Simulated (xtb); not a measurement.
# C5H8 (1,1-dimethylallene): GFN1-xTB

Aim: an optimisation with harmonic vibrations of C5H8 (1,1-dimethylallene). 

The results are computed with xtb 6.7.1 later snapshot.

5 further runs of the same task are left out: 5 set aside as unsound or not needed.

**What was measured.**

NIST CCCBDB quotes, for the gas: dipole moment 0.55 D.

The results are compared with them further down.

## (1) The molecule

The species is C5H8 (13 atoms), meant as a singlet with charge 0. As SMILES, `C=C=C(C)C`. The shape is that of a GFN2-xTB optimisation. The run starts from this shape.

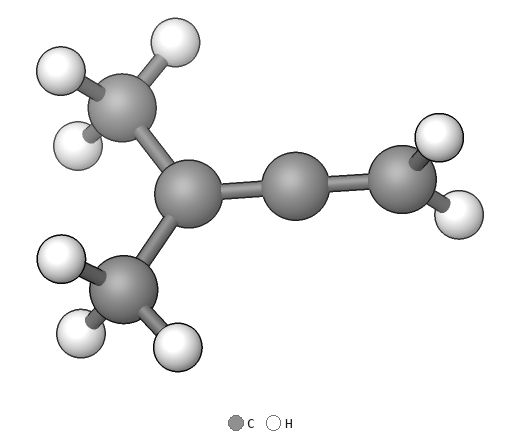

Viewed from a chosen angle; carbon grey, hydrogen white.

## (2) An optimisation with harmonic vibrations at GFN1-xTB

The input, geom.xyz:

```xyz
13

C     -1.81765000     0.65984000    -1.41610000
C     -0.83616000     0.31054000    -0.64647000
C      0.15003000    -0.05206000     0.11849000
C      0.83824000     0.91100000     1.04634000
C      0.67424000    -1.46163000     0.13235000
H     -2.84550000     0.60104000    -1.09221000
H     -1.65372000     1.03278000    -2.41549000
H      0.76642000     0.55588000     2.07420000
H      0.39127000     1.89949000     0.98331000
H      1.89523000     0.98561000     0.78958000
H      0.57823000    -1.88620000     1.13153000
H      1.73055000    -1.46908000    -0.13629000
H      0.12882000    -2.08721000    -0.56924000
```

Started as:

```sh
xtb geom.xyz -u 0 --gfn1 --ohess vtight | tee xtb.out
```

Standard output:

```text
* xtb version 6.7.1
[...]
          :  # basis functions                  36          :
[...]
          :  # electrons                        28          :
[...]
          :  Hamiltonian                  GFN1-xTB          :
[...]
          :  net charge                          0          :
          :  unpaired electrons                  0          :
[...]
   *** convergence criteria satisfied after 9 iterations ***
[...]
   *** GEOMETRY OPTIMIZATION CONVERGED AFTER 10 ITERATIONS ***
[...]
   *** convergence criteria satisfied after 3 iterations ***
[...]
         ::                     SUMMARY                     ::
         :::::::::::::::::::::::::::::::::::::::::::::::::::::
         :: total energy             -14.822249233137 Eh    ::
         :: gradient norm              0.000071205300 Eh/a0 ::
         :: HOMO-LUMO gap              4.970350683418 eV    ::
         ::.................................................::
         :: SCC energy               -15.093768335083 Eh    ::
         :: -> electrostatic           0.000580334144 Eh    ::
         :: repulsion energy           0.275597268569 Eh    ::
         :: dispersion energy         -0.004078166623 Eh    ::
         :: halogen bond corr.         0.000000000000 Eh    ::
         :: add. restraining           0.000000000000 Eh    ::
         :: total charge               0.000000000000 e     ::
         :::::::::::::::::::::::::::::::::::::::::::::::::::::
[...]
        14        2.0000           -0.4110881             -11.1863 (HOMO)
        15                         -0.2284310              -6.2159 (LUMO)
[...]
 projected vibrational frequencies (cm⁻¹)
eigval :       -0.00    -0.00    -0.00     0.00     0.00     0.00
eigval :      107.80   127.48   153.71   239.17   323.30   382.63
eigval :      539.48   591.82   771.48   833.83   965.95   966.64
eigval :      981.06  1012.63  1063.89  1204.94  1309.53  1375.40
eigval :     1380.84  1442.64  1460.43  1465.48  1466.43  1483.35
eigval :     2088.19  3020.82  3021.84  3053.32  3053.37  3075.59
eigval :     3081.36  3082.86  3100.96
 reduced masses (amu)
[...]
         ::                  THERMODYNAMIC                  ::
         :::::::::::::::::::::::::::::::::::::::::::::::::::::
         :: total free energy         -14.741671868477 Eh   ::
         ::.................................................::
         :: total energy              -14.822249233137 Eh   ::
         :: zero point energy           0.109872005526 Eh   ::
         :: G(RRHO) w/o ZPVE           -0.029294640865 Eh   ::
         :: G(RRHO) contrib.            0.080577364661 Eh   ::
         :::::::::::::::::::::::::::::::::::::::::::::::::::::
[...]
          | TOTAL ENERGY              -14.822249233137 Eh   |
          | TOTAL ENTHALPY            -14.704562998758 Eh   |
          | TOTAL FREE ENERGY         -14.741671868477 Eh   |
          | GRADIENT NORM               0.000071204211 Eh/α |
[...]
```

Standard error:

```text
normal termination of xtb
```

Run time: 0.47 s. Hardware: 1 thread of Arm Neoverse V2, shared host.

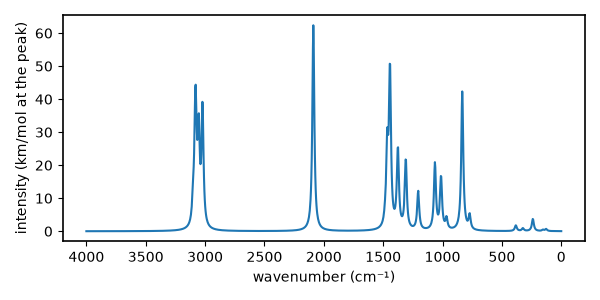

Harmonic infrared spectrum, unscaled, lines broadened by 10 cm⁻¹.

## (3) What came out

At GFN1-xTB:

| quantity | value |
| --- | --- |
| total energy at the end | -14.82225 Eh |
| dipole moment | 0.55 D |
| HOMO energy | -11.19 eV |
| LUMO energy | -6.22 eV |
| HOMO–LUMO gap | 4.97 eV |
| dispersion energy | -10.71 kJ/mol |
| lowest harmonic wavenumber | 108 cm⁻¹ |
| highest harmonic wavenumber | 3101 cm⁻¹ |
| zero-point energy | 288.5 kJ/mol |

At the final geometry: Bond lengths: C1–C2 1.300 Å, C2–C3 1.302 Å, C3–C4 1.511 Å, C3–C5 1.511 Å, C1–H6 1.084 Å, C1–H7 1.084 Å, C4–H8 1.092 Å, C4–H9 1.090 Å, C4–H10 1.092 Å, C5–H11 1.092 Å, C5–H12 1.092 Å, C5–H13 1.090 Å. Some angles: C1–C2–C3 180.0°, C2–C3–C4 122.0°, C2–C3–C5 122.0°, C4–C3–C5 116.0°, C2–C1–H6 122.4°, C2–C1–H7 122.4°, C3–C4–H8 110.1°, C3–C4–H9 110.7°, C3–C4–H10 110.1°, C3–C5–H11 110.1°. All 33 modes are real, so the shape is a minimum at this level. Experiment gives 0.55 D for the dipole moment (NIST CCCBDB), so the computed value is within 0.01 D.
